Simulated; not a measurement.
**Run report: GaAs, single-point calculation**

GaAs (2 atoms in the cell), computed with DFT PBE+D3(BJ), scalar-relativistic, plane waves, PAW, no spin polarisation.

The structure derives from an entry of the Crystallography Open Database. Figures and captions count atoms from 1; the log counts them from 0 in places.

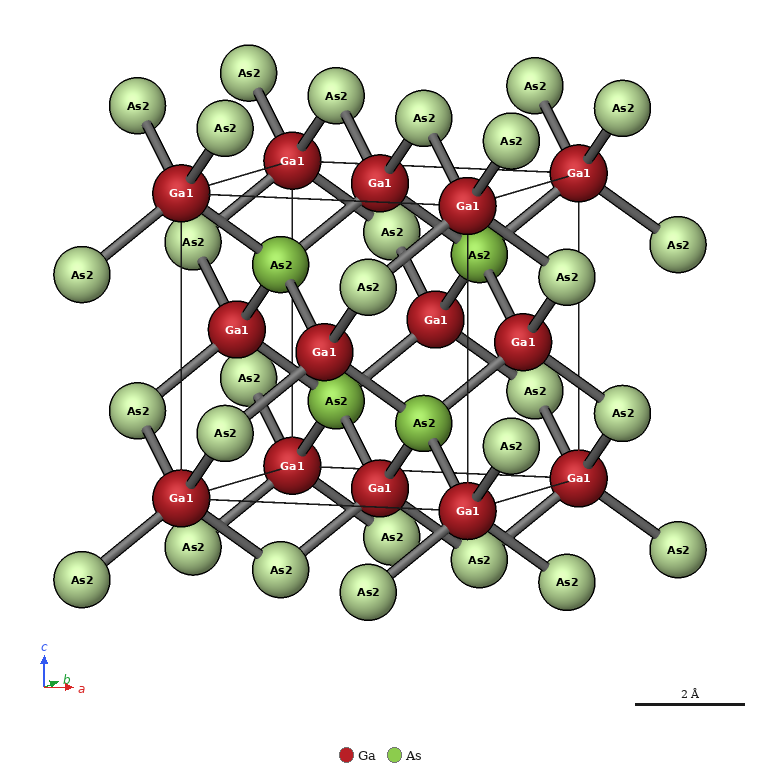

Figure 1. The input geometry (ball-and-stick view of the cell 4 times as large as that of the calculation, set on its symmetry axes, seen slightly off an axis; neighbours outside the cell are drawn fainter; atoms are numbered from 1 in the order of the input). An atom can appear more than once, as a periodic image. Near neighbours in the periodic cell (some may lie outside the picture): Ga has 4 As at 2.45 Å; As has 4 Ga at 2.45 Å.

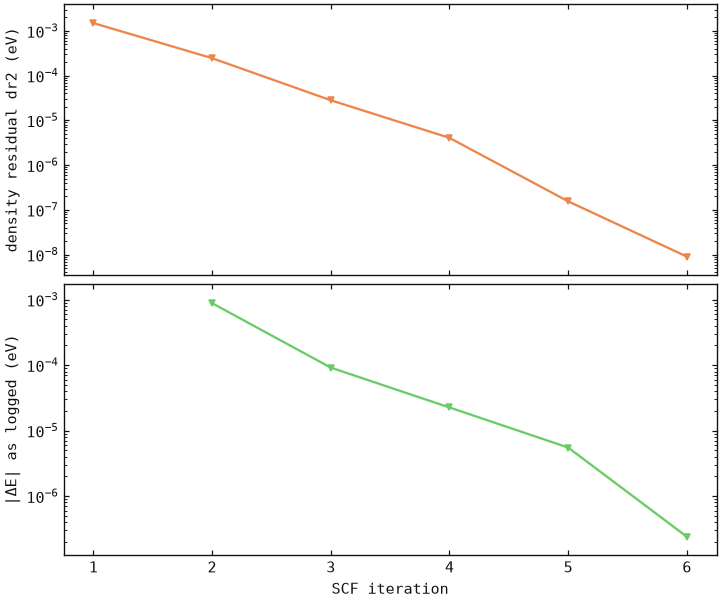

Figure 2. Convergence of the self-consistent field: density residual dr2 and size of the energy change against the SCF iteration. The residual falls at every step.

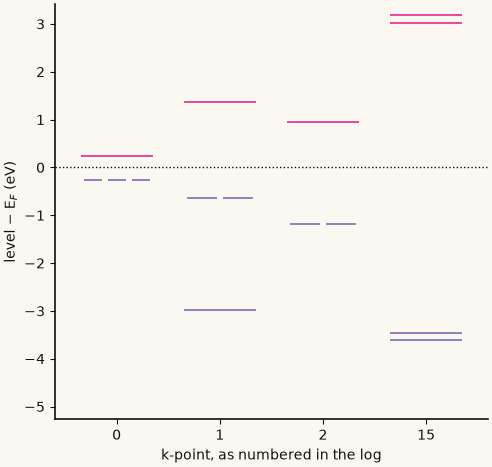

Figure 3. Kohn–Sham levels near the Fermi level (dotted) at the few k-points that the log prints; levels within 0.02 eV of each other stand side by side. Among these points the highest filled and lowest empty levels are 0.51 eV apart, which is the gap on the mesh.

These pictures come from the run below.

Input file:
```yaml
crystal:
  lattice:
    - [0.0, 2.82685, 2.82685]
    - [2.82685, 0.0, 2.82685]
    - [2.82685, 2.82685, 0.0]
  atoms:
    - { symbol: Ga, position: [0.0, 0.0, 0.0] }
    - { symbol: As, position: [0.25, 0.25, 0.25] }
basis:
  ecutwfc: 420
kpoints:
  mp_grid: { grid: [6, 6, 6] }
hamiltonian:
  xc: pbe
  dispersion: d3bj
scf:
  occupations: { method: gaussian, width: 0.1 }
output:
  forces: true
  stress: true
  eigenvalues: true
```

Run as:
```bash
dft run input.yaml --threads 8 --pin off --max-ram 22528MiB --backend cpu --events-out ev --progress --plain --runs-dir out
```

Log:
```
Engine: dft, x86_64-unknown-linux-gnu
Pseudopotentials: kind: paw
Pseudopotential: Ga, paw, valence charge 13, recommended cutoff 420 eV (normal), Ga.paw
Pseudopotential: As, paw, valence charge 15, recommended cutoff 420 eV (normal), As.paw
Functional definition: PBE
  parameter kappa = 0.804
  parameter beta = 0.06672455060314922
  exchange = pbe_x(kappa = kappa, mu = beta*pi^2/3)
  correlation = pbe_c(beta = beta)
Crystal: 2 atoms, lattice volume = 45.179 Å³
Basis set: ecut = 420 eV, 893 PW (Γ), exchange–correlation on 54×54×54 points (8 copies of the dense FFT grid, shifted against one another)
Bands: 18, of which v1, the nominal top of the filled ones, is band 14 counted from 1 (13 counted from 0)
Symmetry: 24 space group operations
Space group: F-43m (ITA 216), of the structure as read, at distance tolerance 3.6e-5 Å
k-points: 16 of 216 (time reversal used)
Non-local potential: Ga, projectors of the file, l = 0: 2, l = 1: 2, l = 2: 3, l = 3: 1
Non-local potential: As, projectors of the file, l = 0: 2, l = 1: 2, l = 2: 3, l = 3: 1
PAW form: soft (Blöchl's): semilocal exchange-correlation on the pseudo side does not see the compensation charge
PAW one-centre angular grid: Ga, 590 points (default); XC on 64 Gauss nodes
PAW one-centre angular grid: As, 590 points (default); XC on 64 Gauss nodes
Initial density: superposition of atomic densities (neutral atoms: chi_scale 0, normalization atom), corrected by the library's trained network
Initial wavefunctions: pseudopotential atomic-orbital guess
Functional: x = pbe(κ = 0.804, μ = 0.2195149727645171), c = pbe(β = 0.06672455060314922)
SCF iter   1: F=—  HF=-8640.464826 eV  |F-HF|=—  |Δ(HF+E_count)|=         —  Δρ=1.49e-3  dr2=1.50e-3  ethr=1.77e-3  ⟨swp⟩=5.1  Hψ=1344  notcnv=0
preconditioner: auto → none  [insulator: Δε(μ)=0.507 eV  Ē_g=15.488 eV  σ=0.100 eV  W_gap=1.00  n_scr=14 (ndim 8)  ℏωp=23.4 eV  f_vac=0.086  D(μ)=0.00/eV (n_scr^D=0)  ε∞_Penn≈3.3]
SCF iter   2: F=—  HF=-8640.463941 eV  |F-HF|=—  |Δ(HF+E_count)|=   8.85e-4  Δρ=7.50e-4  dr2=2.46e-4  ethr=5.37e-6  ⟨swp⟩=2.0  Hψ=560  notcnv=0
SCF iter   3: F=—  HF=-8640.463849 eV  |F-HF|=—  |Δ(HF+E_count)|=   9.18e-5  Δρ=2.19e-4  dr2=2.82e-5  ethr=8.77e-7  ⟨swp⟩=2.0  Hψ=432  notcnv=0
SCF iter   4: F=—  HF=-8640.463872 eV  |F-HF|=—  |Δ(HF+E_count)|=   2.26e-5  Δρ=9.23e-5  dr2=4.07e-6  ethr=1.01e-7  ⟨swp⟩=2.0  Hψ=352  notcnv=0
SCF iter   5: F=—  HF=-8640.463877 eV  |F-HF|=—  |Δ(HF+E_count)|=   5.52e-6  Δρ=1.73e-5  dr2=1.55e-7  ethr=1.45e-8  ⟨swp⟩=2.0  Hψ=432  notcnv=0
SCF iter   6: F=-8640.463877 eV  HF=-8640.463877 eV  |F-HF|=1.79e-8  |Δ(HF+E_count)|=   2.40e-7  Δρ=4.90e-6  dr2=9.01e-9  ethr=3.57e-10  ⟨swp⟩=5.0  Hψ=1292  notcnv=0
SCF 1 converged in 6 iterations: F = -8640.463877 eV  dr2 = 9.01e-9
  greatest PAW one-centre occupation: 0.999 electrons in one spin orbital (limit 2), on the As atom at site 1 (counted from 0), in its partial waves of l = 2
SCF converged after 6 iterations
Free energy (F): -8640.463877 eV
Harris-Foulkes:  -8640.463877 eV  (|F-HF|=1.79e-8)
Internal energy: -8640.463876 eV  (E = F + TS)
E sigma→0 (E₀):  -8640.463877 eV
Entropy (-TS):   -0.000001 eV (-0.001 meV/atom)
Fermi energy:    8.458182 eV
--- Per-component energies (eV) ---
  E_band       = -311.750361
  E_kinetic    = 219.545844
  E_local      = -3915.795201  (includes V_loc(G=0)·N_el)
  E_nonlocal   = -245.695403
  E_hartree    = 1973.738746
  E_xc         = -148.475461
  E_vxc        = -137.511463  (∫ρ·V_xc dr)
  E_paw        = -3824.404615  (= ΣΔE_a)
  E_vpaw       = -179.768438  (= ΣTr[D̂ρ^β])
  E_aug_tail   = -0.000138  (compensation charges beyond the density's cutoff)
  E_ewald      = -2698.727786
  E_disp       = -0.649861  (pairwise vdW)
  E_smearing   = -0.000001  (= −TS)
  E_closure    = -0.000000  (closes the sum)
  Σ components = -8640.463877   (vs F -8640.463877, Δ=0.00e0)
--- Forces (eV/Å), atoms counted from 1 ---
  atom   1  Ga     0.00000000     0.00000000    -0.00000000
  atom   2  As    -0.00000000     0.00000000    -0.00000000
  max |Σ_I F_I| component: 1.85e-16 eV/Å
--- Stress (GPa, compression-positive) ---
        0.782621      -0.000000       0.000000
       -0.000000       0.782621       0.000000
       -0.000000       0.000000       0.782621
  P = ⅓ Tr σ = 0.7826 GPa (7.826 kbar)
--- Band table (eV; the first three rows and the last of 16) ---
  k-point 0: bands = ["-26.9348", "-26.9348", "-26.9348", "-26.9250", "-26.9250", "-6.6015", "-6.6015", "-6.6015", "-6.5229", "-6.5229", "-4.5366", "8.1914", "8.1914", "8.1914", "8.7049", "11.9251", "11.9251", "11.9251"]
  k-point 1: bands = ["-26.9347", "-26.9346", "-26.9346", "-26.9250", "-26.9250", "-6.6244", "-6.5955", "-6.5955", "-6.5231", "-6.5231", "-4.2160", "5.4802", "7.8111", "7.8111", "9.8235", "12.4720", "12.4720", "12.8747"]
  k-point 2: bands = ["-26.9346", "-26.9341", "-26.9341", "-26.9249", "-26.9249", "-6.6644", "-6.5857", "-6.5857", "-6.5213", "-6.5213", "-3.3888", "2.8153", "7.2651", "7.2651", "9.4074", "12.8913", "12.8913", "15.4414"]
  k-point 15: bands = ["-26.9350", "-26.9336", "-26.9330", "-26.9253", "-26.9243", "-6.7049", "-6.5651", "-6.5566", "-6.5375", "-6.5162", "-1.9910", "1.5116", "4.8489", "4.9922", "11.4682", "11.6457", "15.3069", "15.6074"]
```

Summary:

| quantity | value |
| --- | --- |
| outcome | converged |
| space group (tolerance 0.01 Å) | F-43m (216) |
| electrons treated | 28 |
| free energy | −8640.4639 eV |
| Fermi energy | 8.458 eV |
| gap on the k-point mesh | 0.51 eV |
| pressure | 0.78 GPa |
| largest force (length of the vector) | under 0.001 eV/Å |
| hardware | 8 threads of Intel Xeon @ 2.70GHz, 189 GiB of memory available, shared host |
| wall time | 3.1 s (CPU time 6.6 s) |
| peak memory | 0.38 GiB |
